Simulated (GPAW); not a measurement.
# Rb₂Te: electron bands

Rb₂Te (space group Fm3̄m, No. 225); a = 8.562 Å. These bands were computed with LDA in GPAW (a plane-wave cutoff of 450 eV). Dots are the computed points. Zero is the top of the valence band.

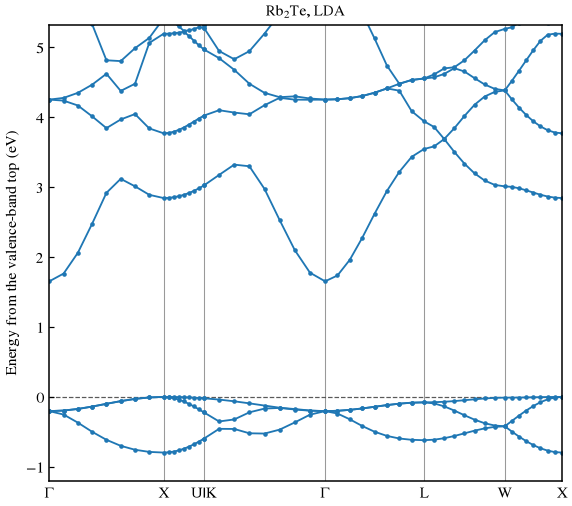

On the lines shown, the highest filled state is at X, the lowest empty one at Γ. The gap between them is 1.65 eV and indirect; the smallest vertical gap is 1.86 eV, at Γ. The top valence bands (3 of them) reach down to −0.8 eV. Gaps from LDA tend to fall short of measured ones, often by a third or more. Spin–orbit coupling is left out; with Te in the crystal it would split and shift some of these bands, gaps included. The structure is taken as given: this run doesn't tell whether it is the form that the compound takes at room conditions.

| point | highest filled (eV) | lowest empty (eV) | difference (eV) |
| --- | --- | --- | --- |
| Γ | −0.20 | 1.65 | 1.86 |
| X | 0.00 | 2.85 | 2.85 |
| U | −0.02 | 3.03 | 3.05 |
| K | −0.02 | 3.03 | 3.05 |
| L | −0.08 | 3.55 | 3.63 |
| W | −0.01 | 3.01 | 3.02 |

Measured cost of this study's runs, whether or not they are used above (GPAW, LDA, Rb2Te, 3 atoms, cutoff 450 eV), all on 4 MPI ranks of Arm Neoverse N1, shared host:

| run | k-mesh | wall time |
| --- | --- | --- |
| SCF | 6×6×6 | 14 s |
| bands | – | 36 s |

Each time is that of one step. Some steps read the files of earlier runs, which need not all be listed here.
